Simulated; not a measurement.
**Run report: TiAs, geometry relaxation (part 1 of 2)**

- system: TiAs (P6₃/mmc, 4 atoms in the cell)
- method: DFT, r2SCAN, PAW with the program's default frozen-core files, scalar-relativistic, no spin polarisation

The structure derives from a Materials Project entry. It belongs to a series of runs on one base structure; here: cell and atoms relaxed, PAW files. Figures and captions count atoms from 1; the log counts them from 0 in places.

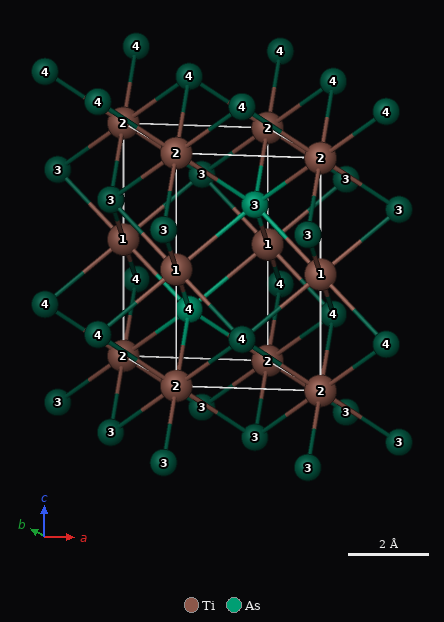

**Figure 1.** The input geometry (ball-and-stick view of the cell of the calculation, seen slightly off an axis; neighbours outside the cell are drawn fainter; atoms are numbered from 1 in the order of the input).

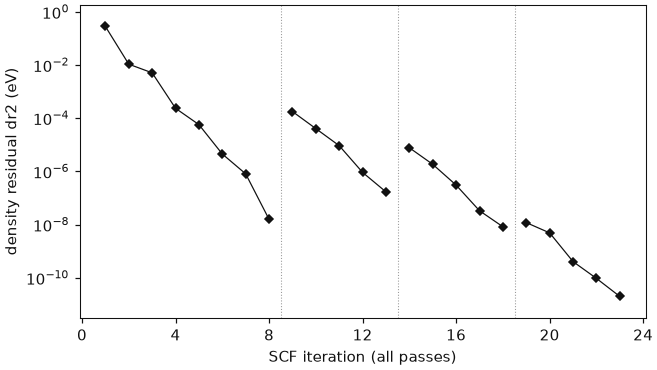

**Figure 2.** Convergence of the self-consistent field: density residual dr2 against the SCF iteration. The dotted lines part the SCF passes of the relaxation: geometry steps, rejected trials and re-solves on a re-selected basis. The passes take 8, 5, 5 and 5 iterations.

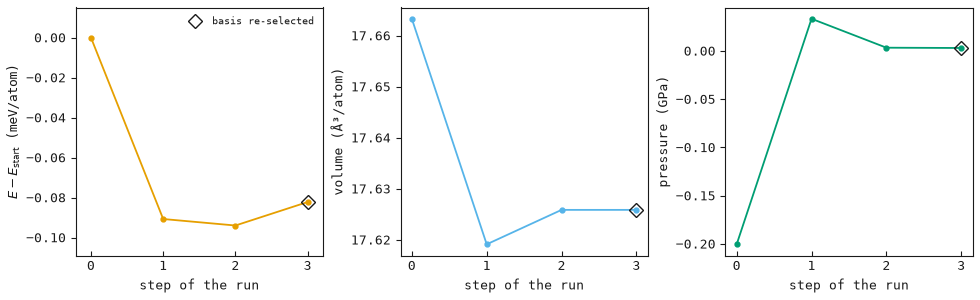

**Figure 3.** Progress of the relaxation, step by step (the first geometry is step 0 here and step 1 in the log). The atoms keep their places relative to the cell (all moves are under 0.005 Å). The volume changes by −0.2 %, with a = b 3.680 → 3.672 Å (−0.2 %), c 6.024 → 6.036 Å (+0.2 %). The space group stays P6_3/mmc (No. 194). Over 2 geometry steps the energy falls by 0.1 meV per atom. All forces vanish by symmetry, so only the cell relaxes. Pressure: −0.20 GPa at the start and 0.00 GPa at the end. A last SCF at the same geometry on a re-selected plane-wave basis shifts the energy by +0.0 meV per atom. (Atoms are counted from 1 in the order of the input.)

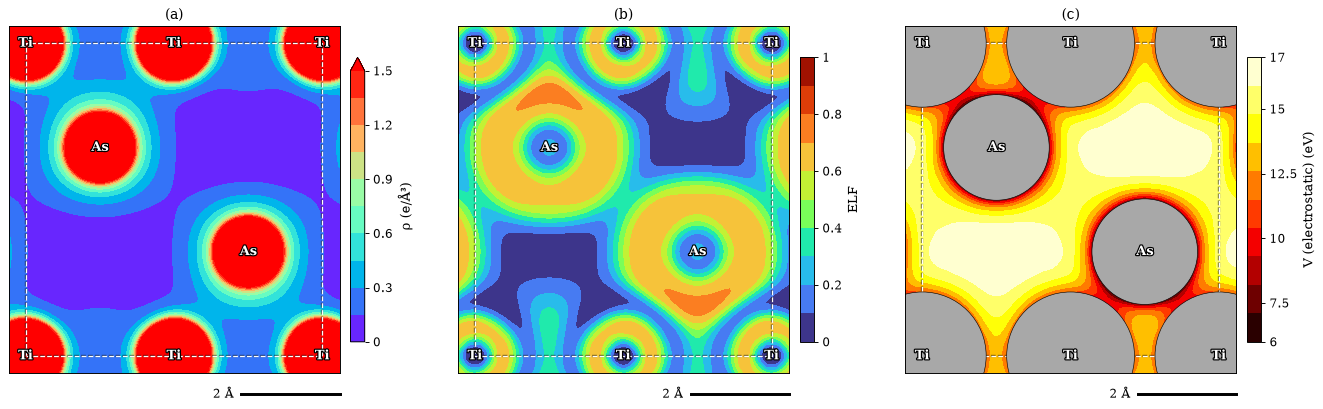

**Figure 4.** (a) valence electron density; (b) electron localisation function; (c) electrostatic potential (local pseudopotential plus Hartree) felt by an electron on the (110) plane of the conventional cell. Grey discs, where drawn, cover atomic cores. Atoms in the plane: Ti and As. Ti–As (2.60 Å): the density is about 0.35 e/Å³ at the midpoint; the ELF is about 0.50 at the midpoint; no shared pair; the contact is polar. Away from the nuclei the density in this plane falls to 0.05 e/Å³ at its lowest. The strong features right at Ti lie inside the PAW spheres (semicore, d or f shells) and say nothing about bonding. Outside the cores the potential energy rises away from the atoms and is highest about 2.1 Å from the nearest atoms; outside the discs it spans about 10 eV, and its zero is arbitrary. Core electrons are frozen (PAW), so the fields are smoothed inside the atomic spheres.

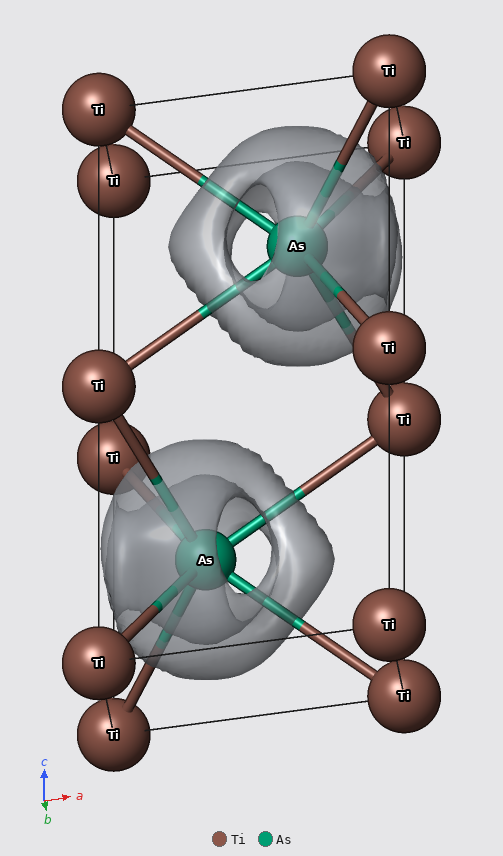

**Figure 5.** Isosurface of the ELF at 0.65 (grey), seen at an oblique angle. Core shells and regions of very low density are left out. Sticks mark near contacts. The outline is the cell set on symmetry axes. Values along the shortest contacts: Ti–As (2.60 Å): the ELF is about 0.50 at the midpoint; a polar contact without a shared pair, in a metal.

The input and output of the run follow.

Input file
```yaml
crystal:
  lattice:
    - [3.6801875022, 0.0, 0.0]
    - [-1.8400937511, 3.1871358676, 0.0]
    - [0.0, 0.0, 6.02366704]
  atoms:
    - { symbol: Ti, position: [0.0, 0.0, 0.5] }
    - { symbol: Ti, position: [0.0, 0.0, 0.0] }
    - { symbol: As, position: [0.6666666667, 0.3333333333, 0.75] }
    - { symbol: As, position: [0.3333333333, 0.6666666667, 0.25] }
kpoints:
  mp_grid: { grid: [11, 11, 6] }
scf:
  occupations: { method: fermi_dirac, width: 0.05 }
hamiltonian:
  xc: r2scan
  pseudopotentials: { kind: paw }
output:
  forces: true
  stress: true
  write_density: true
  write_potential: true
  elf: true
  volumetric_format: npy
relax:
  f_tol: 0.005
  max_steps: 50
  cell: {}
```

Command:
```bash
dft run input.yaml --threads 1 --pin off --max-ram 3072MiB --backend cpu --events-out ev --progress --plain --runs-dir out
```

What the program printed
```
Engine: dft, x86_64-unknown-linux-gnu
Pseudopotentials: kind: paw
Pseudopotential: Ti, paw, valence charge 12, recommended cutoff 500 eV (meta_gga), Ti.paw
Pseudopotential: As, paw, valence charge 15, recommended cutoff 500 eV (meta_gga), As.paw
Functional definition: r2SCAN
  parameter k0 = 0.174
  parameter k1 = 0.065
  parameter a1 = 4.9479
  exchange = r2scan_x(k0 = k0, k1 = k1, a1 = a1)
  correlation = r2scan_c
Crystal: 4 atoms, lattice volume = 70.653 Å³
Basis set: ecut = 500 eV, 1785 PW (Γ), exchange–correlation on 108×108×180 points (64 copies of the dense FFT grid, shifted against one another)
Bands: 33, of which v1, the nominal top of the filled ones, is band 27 counted from 1 (26 counted from 0)
Symmetry: 24 space group operations
Space group: P63/mmc (ITA 194), of the structure as read, at distance tolerance 4.1e-5 Å
k-points: 64 of 726
Non-local potential: Ti, projectors of the file, l = 0: 3, l = 1: 2, l = 2: 3, l = 3: 1
Non-local potential: As, projectors of the file, l = 0: 2, l = 1: 2, l = 2: 3, l = 3: 1
PAW form: soft (Blöchl's): semilocal exchange-correlation on the pseudo side does not see the compensation charge
PAW frozen core: Ti, regenerated for the run's functional (the file was generated under x = pbe(κ = 0.804, μ = 0.2195149727645171), c = pbe(β = 0.06672455060314922))
PAW frozen core: As, regenerated for the run's functional (the file was generated under x = pbe(κ = 0.804, μ = 0.2195149727645171), c = pbe(β = 0.06672455060314922))
PAW one-centre angular grid: Ti, 590 points (default); XC on 160 Gauss nodes
PAW one-centre angular grid: As, 590 points (default); XC on 160 Gauss nodes
Initial density: superposition of atomic densities (neutral atoms: chi_scale 0, normalization atom), corrected by the library's trained network
Initial wavefunctions: pseudopotential atomic-orbital guess
Functional: x = r2scan, c = r2scan; τ floored in thin density (d = 2e-4 eV/Å³)
SCF iter   1: F=—  HF=-14742.115975 eV  |F-HF|=—  |Δ(HF+E_count)|=         —  Δρ=1.67e-2  dr2=2.83e-1  dr2_τ=2.89e-2  ethr=1.77e-3  ⟨swp⟩=5.8  Hψ=7949  notcnv=0  defer=1
preconditioner: auto → Kerker (q_TF=auto, 2.609 Å⁻¹)  [metal: Δε(μ)=0.011 eV  Ē_g=6.583 eV  σ=0.050 eV  W_gap=0.06  n_scr=22 (ndim 8)  ℏωp=18.7 eV  f_vac=0.000  D(μ)=2.73/eV (n_scr^D=22)]
SCF iter   2: F=—  HF=-14742.158058 eV  |F-HF|=—  |Δ(HF+E_count)|=   4.21e-2  Δρ=4.18e-3  dr2=1.08e-2  dr2_τ=3.83e-3  ethr=5.24e-4  ⟨swp⟩=3.4  Hψ=4632  notcnv=0
SCF iter   3: F=—  HF=-14742.160233 eV  |F-HF|=—  |Δ(HF+E_count)|=   2.17e-3  Δρ=2.77e-3  dr2=5.11e-3  dr2_τ=2.81e-4  ethr=1.99e-5  ⟨swp⟩=3.0  Hψ=4047  notcnv=0
SCF iter   4: F=—  HF=-14742.161926 eV  |F-HF|=—  |Δ(HF+E_count)|=   1.69e-3  Δρ=5.51e-4  dr2=2.37e-4  dr2_τ=1.36e-5  ethr=9.47e-6  ⟨swp⟩=2.0  Hψ=3072  notcnv=0
SCF iter   5: F=—  HF=-14742.161917 eV  |F-HF|=—  |Δ(HF+E_count)|=   9.25e-6  Δρ=2.50e-4  dr2=5.76e-5  dr2_τ=2.43e-6  ethr=4.38e-7  ⟨swp⟩=2.0  Hψ=3632  notcnv=0
SCF iter   6: F=—  HF=-14742.161950 eV  |F-HF|=—  |Δ(HF+E_count)|=   3.33e-5  Δρ=8.41e-5  dr2=4.53e-6  dr2_τ=2.33e-7  ethr=1.07e-7  ⟨swp⟩=2.0  Hψ=2695  notcnv=0
SCF iter   7: F=—  HF=-14742.161952 eV  |F-HF|=—  |Δ(HF+E_count)|=   2.18e-6  Δρ=2.59e-5  dr2=8.11e-7  dr2_τ=1.91e-8  ethr=8.39e-9  ⟨swp⟩=2.0  Hψ=2699  notcnv=0
SCF iter   8: F=-14742.161953 eV  HF=-14742.161953 eV  |F-HF|=5.33e-9  |Δ(HF+E_count)|=   8.84e-8  Δρ=4.83e-6  dr2=1.58e-8  dr2_τ=7.87e-10  ethr=1.85e-10  ⟨swp⟩=6.0  Hψ=12215  notcnv=0
SCF 1 converged in 8 iterations: F = -14742.161953 eV  dr2 = 1.58e-8
  greatest PAW one-centre occupation: 1.001 electrons in one spin orbital (limit 2), on the Ti atom at site 1 (counted from 0), in its partial waves of l = 1
relax step   1: F+E_penalty+E_count = -14742.16195253 eV  Δ(F+E_penalty+E_count) = +0.000e0 eV  max|allowed force component| = 1.128e-17 eV/Å  Δτ_max = 0.0000 Å  P = -0.201 GPa  Ω = 70.653 Å³  (8 SCF iters, dr2 threshold 1.00e-7 eV, accepted)
Crystal: 4 atoms, lattice volume = 70.476 Å³
Basis set: ecut = 500 eV, 1787 PW (Γ), exchange–correlation on 108×108×180 points (64 copies of the dense FFT grid, shifted against one another)
Initial density: handed on by an earlier stage of this run
Initial wavefunctions: those handed on with the density
iter 1 solved again at ethr=2.89e-7 eV; its pass at ethr=3.10e-3 eV (dr2=1.56e-4 eV) is discarded
SCF iter   1: F=—  HF=-14742.161802 eV  |F-HF|=—  |Δ(HF+E_count)|=         —  Δρ=5.22e-4  dr2=1.79e-4  dr2_τ=4.63e-4  ethr=2.89e-7  ⟨swp⟩=2.7  Hψ=9989  notcnv=0
preconditioner: auto → Kerker (q_TF=auto, 2.610 Å⁻¹)  [metal: Δε(μ)=0.013 eV  Ē_g=6.353 eV  σ=0.050 eV  W_gap=0.06  n_scr=22 (ndim 8)  ℏωp=18.8 eV  f_vac=0.000  D(μ)=2.88/eV (n_scr^D=22)]
SCF iter   2: F=—  HF=-14742.162319 eV  |F-HF|=—  |Δ(HF+E_count)|=   5.17e-4  Δρ=2.57e-4  dr2=4.08e-5  dr2_τ=1.38e-6  ethr=2.89e-7  ⟨swp⟩=2.0  Hψ=3192  notcnv=0
SCF iter   3: F=—  HF=-14742.162317 eV  |F-HF|=—  |Δ(HF+E_count)|=   1.42e-6  Δρ=1.07e-4  dr2=9.31e-6  dr2_τ=3.59e-7  ethr=7.56e-8  ⟨swp⟩=2.0  Hψ=2574  notcnv=0
SCF iter   4: F=—  HF=-14742.162317 eV  |F-HF|=—  |Δ(HF+E_count)|=   7.22e-7  Δρ=2.98e-5  dr2=9.20e-7  dr2_τ=4.31e-8  ethr=1.72e-8  ⟨swp⟩=2.1  Hψ=2875  notcnv=0
SCF iter   5: F=-14742.162316 eV  HF=-14742.162316 eV  |F-HF|=1.91e-8  |Δ(HF+E_count)|=   9.07e-8  Δρ=1.59e-5  dr2=1.70e-7  dr2_τ=6.32e-9  ethr=4.83e-10  ⟨swp⟩=7.6  Hψ=12893  notcnv=0
SCF 2 converged in 5 iterations: F = -14742.162316 eV  dr2 = 1.70e-7
  greatest PAW one-centre occupation: 1.001 electrons in one spin orbital (limit 2), on the Ti atom at site 0 (counted from 0), in its partial waves of l = 1
relax step   2: F+E_penalty+E_count = -14742.16231646 eV  Δ(F+E_penalty+E_count) = -3.639e-4 eV  max|allowed force component| = 2.833e-17 eV/Å  Δτ_max = 0.0000 Å  P = +0.033 GPa  Ω = 70.476 Å³  energy of the carried Pulay correction = +6.741e-5 eV  (5 SCF iters, dr2 threshold 2.61e-7 eV, accepted)
Crystal: 4 atoms, lattice volume = 70.503 Å³
iter 1 solved again at ethr=1.22e-8 eV; its pass at ethr=3.10e-3 eV (dr2=6.59e-6 eV) is discarded
SCF iter   1: F=—  HF=-14742.162307 eV  |F-HF|=—  |Δ(HF+E_count)|=         —  Δρ=1.18e-4  dr2=7.77e-6  dr2_τ=2.05e-5  ethr=1.22e-8  ⟨swp⟩=2.9  Hψ=9771  notcnv=0
preconditioner: auto → Kerker (q_TF=auto, 2.610 Å⁻¹)  [metal: Δε(μ)=0.014 eV  Ē_g=6.354 eV  σ=0.050 eV  W_gap=0.07  n_scr=22 (ndim 8)  ℏωp=18.8 eV  f_vac=0.000  D(μ)=2.87/eV (n_scr^D=22)]
SCF iter   2: F=—  HF=-14742.162329 eV  |F-HF|=—  |Δ(HF+E_count)|=   2.20e-5  Δρ=6.01e-5  dr2=1.85e-6  dr2_τ=6.34e-8  ethr=1.22e-8  ⟨swp⟩=2.0  Hψ=3345  notcnv=0
SCF iter   3: F=—  HF=-14742.162329 eV  |F-HF|=—  |Δ(HF+E_count)|=   1.32e-8  Δρ=2.09e-5  dr2=3.06e-7  dr2_τ=1.32e-8  ethr=3.43e-9  ⟨swp⟩=2.0  Hψ=2563  notcnv=0
SCF iter   4: F=—  HF=-14742.162329 eV  |F-HF|=—  |Δ(HF+E_count)|=   5.44e-9  Δρ=5.79e-6  dr2=3.33e-8  dr2_τ=1.77e-9  ethr=5.66e-10  ⟨swp⟩=2.0  Hψ=2774  notcnv=0
SCF iter   5: F=-14742.162329 eV  HF=-14742.162329 eV  |F-HF|=1.33e-10  |Δ(HF+E_count)|=   2.35e-9  Δρ=3.31e-6  dr2=8.32e-9  dr2_τ=3.24e-10  ethr=2.22e-11  ⟨swp⟩=6.8  Hψ=10226  notcnv=0
SCF 3 converged in 5 iterations: F = -14742.162329 eV  dr2 = 8.32e-9
relax step   3: F+E_penalty+E_count = -14742.16232856 eV  Δ(F+E_penalty+E_count) = -1.209e-5 eV  max|allowed force component| = 1.590e-17 eV/Å  Δτ_max = 0.0000 Å  P = +0.003 GPa  Ω = 70.503 Å³  energy of the carried Pulay correction = +5.679e-5 eV  (5 SCF iters, dr2 threshold 1.20e-8 eV, accepted)
Initial wavefunctions: pseudopotential atomic-orbital guess (no wavefunctions were taken with the density)
iter 1 solved again at ethr=6.05e-8 eV; its pass at ethr=3.10e-3 eV (dr2=3.27e-5 eV) is discarded
```

Time and hardware: the run behind this (4 atoms in its input) took 50 s of wall time on one thread of Intel Xeon Platinum 8488C (Sapphire Rapids), with a peak memory of 0.64 GiB. The host was shared, and the program was a development build.
